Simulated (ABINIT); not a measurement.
**CaF2 (Fluorite): a self-consistent loop beyond G0W0, cycle by cycle**

Aim: iterate the self-energy on CaF2 (Fluorite) and follow the gap from cycle to cycle.

Calculated with ABINIT 10.8.3; PBE and many-body steps on it, plane waves.

### Step 1. Set-up

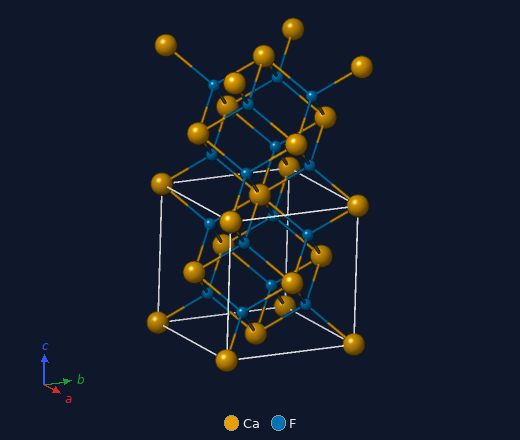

Start, viewed slightly off an axis; calcium orange, fluorine blue. 1×1×2 cells are drawn. This picture shows the conventional cell, with its axes. Some periodic images of atoms are drawn too.

The cell and positions come from the Crystallography Open Database and are kept as given unless a step says otherwise.

### Step 2. Empty states on the mesh, 4×4×4 mesh, 126 bands

This step: ABINIT 10.8.3; DFT, PBE, plane waves, norm-conserving pseudopotentials.

The sums over transitions need many empty states on a uniform mesh; this step solves for them.

Input file run.abi:

```
acell 3*1.0 Angstrom
rprim 
  -0.000000000000 2.731000000000 2.731000000000
  2.731000000000 0.000000000000 2.731000000000
  2.731000000000 2.731000000000 -0.000000000000
ntypat 2
znucl 20 9
natom 3
typat 1 2 2
xred 
  0.000000000000 0.000000000000 0.000000000000
  0.250000000000 0.250000000000 0.250000000000
  0.750000000000 0.750000000000 0.750000000000
pp_dirpath "pseudos"
pseudos "Ca.upf, F.upf"
ecut 36
ngkpt 4 4 4
nshiftk 1
shiftk 0 0 0
kptopt 1
chksymbreak 0
irdden 1
istwfk *1
nband 126
prtvol 0
optdriver 6
gwr_task "HDIAGO"
paral_kgb 0
occopt 1
indata_prefix "in"
outdata_prefix "out"
tmpdata_prefix "tmp"
```

The run is started by

```bash
> OMP_NUM_THREADS=1 mpirun -n 8 abinit run.abi > log
```

Log:

```text
.Version 10.8.3 of ABINIT. v10.8.2 released Aug 2026.

 Symmetries : space group Fm -3 m (#225); Bravais cF (face-center cubic)
[... echo of the input left out ...]
== DATASET  1 ==================================================================
-   mpi_nproc: 8, omp_nthreads: 1 (-1 if OMP is not activated)

--- !DatasetInfo
iteration_state: {dtset: 1, }
dimensions: {natom: 3, nkpt: 8, mband: 126, nsppol: 1, nspinor: 1, nspden: 1, mpw: 2874, }
cutoff_energies: {ecut:  36.0, pawecutdg:  -1.0, }
[...]
Indirect band gap semiconductor
 Fundamental gap:     7.332 (eV)
   VBM:     1.210 (eV) at k: [ 5.0000E-01,  5.0000E-01,  0.0000E+00]
   CBM:     8.542 (eV) at k: [ 0.0000E+00,  0.0000E+00,  0.0000E+00]
 Direct gap:         7.585 (eV) at k: [ 0.0000E+00,  0.0000E+00,  0.0000E+00]

== END DATASET(S) ==============================================================
================================================================================

 -outvars: echo values of variables after computation  --------
           etotal      0.0000000000E+00
            nband         126
             nkpt           8
          spgroup         225
 [... the other variables as echoed above ...]

 Calculation completed.
```

Elapsed: 13 s, on 8 MPI ranks of Intel Xeon 6975P-C (Granite Rapids), shared host; peak memory 4 GiB; 1.7 min of CPU time.

Numbers from this step:

```
gap                                                           : 7.332 eV
k of the valence top                                          : 0.5, 0.5, 0
k of the conduction bottom                                    : 0, 0, 0
least direct gap                                              : 7.585 eV
k points computed                                             : 8
lowest point of the top converged band, above the valence top : 99.7448 eV
```

On this mesh the gap is 7.332 eV.

The density comes from a self-consistent run that is not shown.

### Step 3. Screening, 4×4×4 mesh, 118 bands, screening to 163.3 eV

The RPA dielectric matrix is built and inverted for each q.

This step: RPA screening on PBE, plane waves, norm-conserving pseudopotentials.

run.abi, as its differences from that of step 2:

```diff
@@ -21,10 +21,11 @@
 chksymbreak 0
-irdden 1
 istwfk *1
-nband 126
-prtvol 0
-optdriver 6
-gwr_task "HDIAGO"
-paral_kgb 0
 occopt 1
+irdwfk 1
+optdriver 3
+nband 118
+ecuteps 6
+inclvkb 2
+awtr 1
+symchi 1
 indata_prefix "in"
```

Log:

```text
.Version 10.8.3 of ABINIT. v10.8.2 released Aug 2026.

 Symmetries : space group Fm -3 m (#225); Bravais cF (face-center cubic)
[... echo of the input left out ...]
== DATASET  1 ==================================================================
-   mpi_nproc: 8, omp_nthreads: 1 (-1 if OMP is not activated)

--- !DatasetInfo
iteration_state: {dtset: 1, }
dimensions: {natom: 3, nkpt: 8, mband: 118, nsppol: 1, nspinor: 1, nspden: 1, mpw: 2874, }
cutoff_energies: {ecut:  36.0, pawecutdg:  -1.0, }
electrons: {nelect:   2.40000000E+01, charge:   0.00000000E+00, occopt:   1.00000000E+00, tsmear:   1.00000000E-02, }

 SCREENING: Calculation of the susceptibility and dielectric matrices

 Based on a program developped by R.W. Godby, V. Olevano, G. Onida, and L. Reining.
 Incorporated in ABINIT by V. Olevano, G.-M. Rignanese, and M. Torrent.
.Using double precision arithmetic ; gwpc =  8

[... cell and pseudopotentials left out ...]
--------------------------------------------------------------------------------

 ==== K-mesh for the wavefunctions ====
 Number of points in the irreducible wedge :     8
[... list of points left out ...]
 Together with 48 symmetry operations and time-reversal symmetry
 yields    64 points in the full Brillouin Zone.

 ==== Q-mesh for the screening function ====
 Number of points in the irreducible wedge :     8
[... list of points left out ...]
 Together with 48 symmetry operations and time-reversal symmetry
 yields    64 points in the full Brillouin Zone.

 setmesh: FFT mesh size selected  =    27x   27x   27
          total number of points  =        19683

 vcoul_init : cutoff-mode = AUXILIARY_FUNCTION
 q-points for optical limit:   1
     1)      0.000010    0.000020    0.000030

- screening: taking advantage of time-reversal symmetry
- Maximum band index for partially occupied states nbvw = 12
- Remaining bands to be divided among processors   nbcw = 106
- Number of bands treated by each node ~13

 Number of electrons calculated from density =   24.0000; Expected =   24.0000
 average of density, n =  0.087301
 r_s =    1.3984
 omega_plasma =   28.5013 [eV]

 calculating chi0 at frequencies [eV] :
  1    0.000000E+00    0.000000E+00
  2    0.000000E+00    2.850135E+01

--------------------------------------------------------------------------------
  q-point number  1        q = ( 0.000000, 0.000000, 0.000000) [r.l.u.]
--------------------------------------------------------------------------------
[... chi0 elements left out ...]
 For q-point:  0.000010 0.000020 0.000030
  dielectric constant =   2.1804
  dielectric constant without local fields =   2.3621

  Average fulfillment of the sum rule on Im[epsilon] for q-point    1 :     66.19  [%]
[... wings left out ...]
  q-point number  2        q = ( 0.250000, 0.000000, 0.000000) [r.l.u.]
--------------------------------------------------------------------------------
[... chi0 elements left out ...]
  Average fulfillment of the sum rule on Im[epsilon] for q-point    2 :     75.32  [%]

 [... 6 further q-points ...]
```

It took 11 s on 8 MPI ranks; peak memory 1.4 GiB; 85 s of CPU time.

This step gave:

```
ε∞ with local fields, on this mesh, along the program's q direction : 2.180
the same without local fields                                       : 2.362
plasma frequency                                                    : 28.50 eV
plane waves in the screening matrix                                 : 181
```

Local fields lower ε∞ by 8 %. On a Γ-centred mesh this coarse the value itself is usually too large, while a short band sum pulls it down.

### Step 4. G0W0

The self-energy is evaluated for the states that the input lists, and the levels follow from it, in one-shot runs by the linearised quasiparticle equation.

This step: G0W0 on PBE, plane waves, norm-conserving pseudopotentials.

run.abi, as its differences from that of step 3:

```diff
@@ -24,8 +24,17 @@
 irdwfk 1
-optdriver 3
+optdriver 4
 nband 118
+gwcalctyp 0
+ecutsigx 36
+symsigma 1
+nkptgw 2
+kptgw 
+  0.5000000000 0.5000000000 0.0000000000
+  0.0000000000 0.0000000000 0.0000000000
+bdgw 
+  10 14
+  10 15
 ecuteps 6
-inclvkb 2
-awtr 1
-symchi 1
+irdscr 1
+ppmodel 1
 indata_prefix "in"
```

Log:

```text
.Version 10.8.3 of ABINIT. v10.8.2 released Aug 2026.

 Symmetries : space group Fm -3 m (#225); Bravais cF (face-center cubic)
[... echo of the input left out ...]
== DATASET  1 ==================================================================
-   mpi_nproc: 8, omp_nthreads: 1 (-1 if OMP is not activated)

--- !DatasetInfo
iteration_state: {dtset: 1, }
dimensions: {natom: 3, nkpt: 8, mband: 118, nsppol: 1, nspinor: 1, nspden: 1, mpw: 2874, }
cutoff_energies: {ecut:  36.0, pawecutdg:  -1.0, }
electrons: {nelect:   2.40000000E+01, charge:   0.00000000E+00, occopt:   1.00000000E+00, tsmear:   1.00000000E-02, }

 SIGMA: Calculation of the GW corrections

 Based on a program developped by R.W. Godby, V. Olevano, G. Onida, and L. Reining.
 Incorporated in ABINIT by V. Olevano, G.-M. Rignanese, and M. Torrent.
.Using double precision arithmetic ; gwpc =  8

[... cell and pseudopotentials left out ...]
--------------------------------------------------------------------------------

 ==== K-mesh for the wavefunctions ====
 Number of points in the irreducible wedge :     8
[... list of points left out ...]
 Together with 48 symmetry operations and time-reversal symmetry
 yields    64 points in the full Brillouin Zone.

 ==== Q-mesh for screening function ====
 Number of points in the irreducible wedge :     8
[... list of points left out ...]
 Together with 48 symmetry operations and time-reversal symmetry
 yields    64 points in the full Brillouin Zone.

 vcoul_init : cutoff-mode = AUXILIARY_FUNCTION
 q-points for optical limit:   1
     1)      0.000010    0.000020    0.000030
 setmesh: FFT mesh size selected  =    40x   40x   40
          total number of points  =        64000

 Number of electrons calculated from density =   24.0000; Expected =   24.0000
 average of density, n =  0.087301
 r_s =    1.3984
 omega_plasma =   28.5013 [eV]

 === KS Band Gaps ===
  >>>> For spin  1
   Minimum direct gap =   7.5850 [eV], located at k-point      :   0.0000  0.0000  0.0000
   Fundamental gap    =   7.3322 [eV], Top of valence bands at :   0.5000  0.5000  0.0000
                                       Bottom of conduction at :   0.0000  0.0000  0.0000
 SIGMA fundamental parameters:
 PLASMON POLE MODEL  1
 number of plane-waves for SigmaX                 2741
 number of plane-waves for SigmaC and W            181
 number of plane-waves for wavefunctions          2741
 number of bands                                   118
 number of independent spin polarizations            1
 number of spinorial components                      1
 number of k-points in IBZ                           8
 number of q-points in IBZ                           8
 number of symmetry operations                      48
 number of k-points in BZ                           64
 number of q-points in BZ                           64
 number of frequencies for dSigma/dE                 9
 frequency step for dSigma/dE [eV]                0.25
 number of omega for Sigma on real axis              0
 max omega for Sigma on real axis  [eV]           0.00
 zcut for avoiding poles [eV]                     0.10

 EPSILON^-1 parameters (SCR file):
 dimension of the eps^-1 matrix on file            181
 dimension of the eps^-1 matrix used               181
 number of plane-waves for wavefunctions          2741
 number of bands                                   118
 number of q-points in IBZ                           8
 number of frequencies                               2
 number of real frequencies                          1
 number of imag frequencies                          1

 matrix elements of self-energy operator (all in [eV])

 Perturbative Calculation

--- !SelfEnergy_ee
iteration_state: {dtset: 1, }
kpoint     : [   0.500,    0.500,    0.000, ]
spin       : 1
KS_gap     :    8.145
QP_gap     :   12.496
Delta_QP_KS:    4.351
data: !SigmaeeData |
     Band     E0 <VxcDFT>   SigX SigC(E0)      Z dSigC/dE  Sig(E)    E-E0       E
       10   0.851 -22.573 -30.056   4.964   0.816  -0.225 -24.629  -2.056  -1.205
       11   0.851 -22.573 -30.056   4.964   0.816  -0.225 -24.629  -2.056  -1.205
       12   1.210 -23.182 -30.691   5.053   0.816  -0.226 -25.186  -2.004  -0.794
       13   9.354 -13.312  -7.380  -3.257   0.878  -0.139 -10.964   2.347  11.702
       14  10.751 -15.901  -8.397  -3.850   0.873  -0.145 -12.710   3.192  13.942

--- !SelfEnergy_ee
iteration_state: {dtset: 1, }
kpoint     : [   0.000,    0.000,    0.000, ]
spin       : 1
KS_gap     :    7.585
QP_gap     :   10.590
Delta_QP_KS:    3.005
data: !SigmaeeData |
     Band     E0 <VxcDFT>   SigX SigC(E0)      Z dSigC/dE  Sig(E)    E-E0       E
       10   0.957 -22.744 -30.279   4.996   0.816  -0.225 -24.817  -2.073  -1.116
       11   0.957 -22.744 -30.279   4.996   0.816  -0.225 -24.817  -2.073  -1.116
       12   0.957 -22.744 -30.279   4.996   0.816  -0.225 -24.817  -2.073  -1.116
       13   8.542  -9.286  -5.096  -3.143   0.891  -0.122  -8.353   0.932   9.474
       14  10.399 -14.763  -7.258  -3.904   0.875  -0.142 -11.611   3.152  13.552
       15  10.399 -14.763  -7.258  -3.904   0.875  -0.142 -11.611   3.152  13.552

== END DATASET(S) ==============================================================
================================================================================

 -outvars: echo values of variables after computation  --------
           etotal      0.0000000000E+00
            nband         118
             nkpt           8
          spgroup         225
 [... the other variables as echoed above ...]

 Calculation completed.
```

The job ended after 4.3 s (8 MPI ranks; peak memory 1.2 GiB; 32 s of CPU time).

This step gave:

* G0W0 gap on the points computed: 10.27 eV
* starting gap on the mesh: 7.332 eV
* k of the valence top: 0.5, 0.5, 0
* k of the conduction bottom: 0, 0, 0
* Z at the valence top: 0.816
* Z at the conduction bottom: 0.891
* least direct G0W0 gap on the computed points: 10.59 eV

The gap on the mesh goes from 7.33 eV to 10.27 eV, a correction of +2.94 eV.

### Step 5. evGW0, cycle 1

This step: evGW0 on PBE, plane waves, norm-conserving pseudopotentials.

run.abi, as its differences from that of step 4:

```diff
@@ -26,12 +26,24 @@
 nband 118
-gwcalctyp 0
+gwcalctyp 10
 ecutsigx 36
 symsigma 1
-nkptgw 2
+nkptgw 8
 kptgw 
+  0.0000000000 0.0000000000 0.0000000000
+  0.2500000000 0.0000000000 0.0000000000
+  0.5000000000 0.0000000000 0.0000000000
+  0.2500000000 0.2500000000 0.0000000000
+  0.5000000000 0.2500000000 0.0000000000
+  -0.2500000000 0.2500000000 0.0000000000
   0.5000000000 0.5000000000 0.0000000000
-  0.0000000000 0.0000000000 0.0000000000
+  -0.2500000000 0.5000000000 0.2500000000
 bdgw 
-  10 14
-  10 15
+  7 18
+  7 18
+  7 18
+  7 18
+  7 18
+  7 18
+  7 18
+  7 18
 ecuteps 6
```

Log:

```text
.Version 10.8.3 of ABINIT. v10.8.2 released Aug 2026.

 Symmetries : space group Fm -3 m (#225); Bravais cF (face-center cubic)
[... echo of the input left out ...]
== DATASET  1 ==================================================================
-   mpi_nproc: 8, omp_nthreads: 1 (-1 if OMP is not activated)

--- !DatasetInfo
iteration_state: {dtset: 1, }
dimensions: {natom: 3, nkpt: 8, mband: 118, nsppol: 1, nspinor: 1, nspden: 1, mpw: 2874, }
cutoff_energies: {ecut:  36.0, pawecutdg:  -1.0, }
electrons: {nelect:   2.40000000E+01, charge:   0.00000000E+00, occopt:   1.00000000E+00, tsmear:   1.00000000E-02, }

 SIGMA: Calculation of the GW corrections

 Based on a program developped by R.W. Godby, V. Olevano, G. Onida, and L. Reining.
 Incorporated in ABINIT by V. Olevano, G.-M. Rignanese, and M. Torrent.
.Using double precision arithmetic ; gwpc =  8

[... cell and pseudopotentials left out ...]
--------------------------------------------------------------------------------

 ==== K-mesh for the wavefunctions ====
 Number of points in the irreducible wedge :     8
[... list of points left out ...]
 Together with 48 symmetry operations and time-reversal symmetry
 yields    64 points in the full Brillouin Zone.

 ==== Q-mesh for screening function ====
 Number of points in the irreducible wedge :     8
[... list of points left out ...]
 Together with 48 symmetry operations and time-reversal symmetry
 yields    64 points in the full Brillouin Zone.

 vcoul_init : cutoff-mode = AUXILIARY_FUNCTION
 q-points for optical limit:   1
     1)      0.000010    0.000020    0.000030
 setmesh: FFT mesh size selected  =    40x   40x   40
          total number of points  =        64000

 Number of electrons calculated from density =   24.0000; Expected =   24.0000
[...]
spin       : 1
KS_gap     :    8.145
QP_gap     :   12.496
Delta_QP_KS:    4.351
data: !SigmaeeData |
     Band     E_DFT   <VxcDFT>   E(N-1)  <Hhartree>   SigX  SigC[E(N-1)]    Z     dSigC/dE  Sig[E(N)]  DeltaE  E(N)_pert E(N)_diago
[...]
--- !SelfEnergy_ee
iteration_state: {dtset: 1, }
kpoint     : [  -0.250,    0.500,    0.250, ]
spin       : 1
KS_gap     :    8.555
QP_gap     :   13.023
Delta_QP_KS:    4.468
data: !SigmaeeData |
     Band     E_DFT   <VxcDFT>   E(N-1)  <Hhartree>   SigX  SigC[E(N-1)]    Z     dSigC/dE  Sig[E(N)]  DeltaE  E(N)_pert E(N)_diago
[...]
17    12.107   -17.755    12.107    29.863    -9.399    -4.007     0.864    -0.157   -13.996     3.759    15.866    16.457
       18    15.664   -12.297    15.664    27.961    -5.649    -3.851     0.874    -0.145    -9.853     2.443    18.107    18.461

 New Fermi energy :        1.532663E-01 Ha ,    4.170587E+00 eV

 === QP Band Gaps ===
  >>>> For spin  1
   Minimum direct gap =  11.1709 [eV], located at k-point      :   0.0000  0.0000  0.0000
   Fundamental gap    =  10.8349 [eV], Top of valence bands at :   0.5000  0.5000  0.0000
                                       Bottom of conduction at :   0.0000  0.0000  0.0000

 writing QP data on file : out_QPS

 Convergence of QP corrections
 >>>>> For spin  1 <<<<<
.  kptgw no:  1; Maximum DeltaE = (  -2.073   0.000) for band index: 12
.  kptgw no:  2; Maximum DeltaE = (  -2.127   0.000) for band index: 12
.  kptgw no:  3; Maximum DeltaE = (  -2.205   0.000) for band index: 12
[...]
.  kptgw no:  7; Maximum DeltaE = (  -2.056   0.000) for band index: 11
.  kptgw no:  8; Maximum DeltaE = (  -2.036  -0.000) for band index: 11

== END DATASET(S) ==============================================================
================================================================================

 -outvars: echo values of variables after computation  --------
           etotal      0.0000000000E+00
            nband         118
             nkpt           8
          spgroup         225
 [... the other variables as echoed above ...]

 Calculation completed.
```

It took 38 s on 8 MPI ranks; peak memory 2 GiB; 5.1 min of CPU time.

Numbers from this step:

| Item | Value |
| --- | --- |
| quasiparticle gap on the mesh | 10.83 eV |
| gap of the density functional on the mesh | 7.332 eV |
| k of the valence top | 0.5, 0.5, 0 |
| k of the conduction bottom | 0, 0, 0 |
| Z at the valence top | 0.816 |
| Z at the conduction bottom | 0.891 |
| least direct quasiparticle gap on the computed points | 11.17 eV |

Against G0W0 in ABINIT (4×4×4 mesh, 118 bands, screening to 163.3 eV, Godby-Needs plasmon pole), the gap moves by +0.567 eV. This first cycle still uses the starting levels; it takes the full correction, at all points of the mesh, and its linearised value is 10.268 eV.

### Step 6. evGW0, cycle 2

The corrected levels of the last cycle go back in.

run.abi, as its differences from that of step 5:

```diff
@@ -51,2 +51,3 @@
 ppmodel 1
+irdqps 1
 indata_prefix "in"
```

Log:

```text
.Version 10.8.3 of ABINIT. v10.8.2 released Aug 2026.

 Symmetries : space group Fm -3 m (#225); Bravais cF (face-center cubic)
[... echo of the input left out ...]
== DATASET  1 ==================================================================
-   mpi_nproc: 8, omp_nthreads: 1 (-1 if OMP is not activated)

--- !DatasetInfo
iteration_state: {dtset: 1, }
dimensions: {natom: 3, nkpt: 8, mband: 118, nsppol: 1, nspinor: 1, nspden: 1, mpw: 2874, }
cutoff_energies: {ecut:  36.0, pawecutdg:  -1.0, }
[...]
.  kptgw no:  3; Maximum DeltaE = (   0.077  -0.000) for band index: 11
[...]
.  kptgw no:  7; Maximum DeltaE = (   0.055   0.000) for band index: 11
.  kptgw no:  8; Maximum DeltaE = (   0.052  -0.000) for band index: 11

== END DATASET(S) ==============================================================
================================================================================

 -outvars: echo values of variables after computation  --------
           etotal      0.0000000000E+00
            nband         118
             nkpt           8
          spgroup         225
 [... the other variables as echoed above ...]

 Calculation completed.
```

Run time: 39 s. Hardware: 8 MPI ranks; peak memory 2 GiB.

This step gave:

```
quasiparticle gap on the mesh                         : 10.79 eV
gap of the density functional on the mesh             : 7.332 eV
k of the valence top                                  : 0.5, 0.5, 0
k of the conduction bottom                            : 0, 0, 0
least direct quasiparticle gap on the computed points : 11.11 eV
```

Against the cycle before, the gap moves by −0.048 eV.

(Continued in part 2 of 3.)

[Paths, hosts, dates, memory and timing lines, banners, echoed tables and standing remarks are left out of the program output.]

[Logs are printed without paths, hosts, clocks, repeated set-up lines and the standing remarks that a program may print on its own settings, such as how far it seeks lower states.]

[Runs of the session that timed out or met a known fault of the program may be left out.]

[Hosts, paths, dates, database ids (printed as entryN), source tags and the programs' standing remarks are cut or masked in the printed files.]

[G0W0 gaps are taken among the corrected bands and points alone; a level outside them can change the order at an edge.]

[Where the unnamed code stands beside ABINIT at settings called matched, ABINIT's density can come from a denser mesh and the files from another edition; pairs whose starting gaps differed by over 0.03 eV were left out, so agreement reads better than it is.]
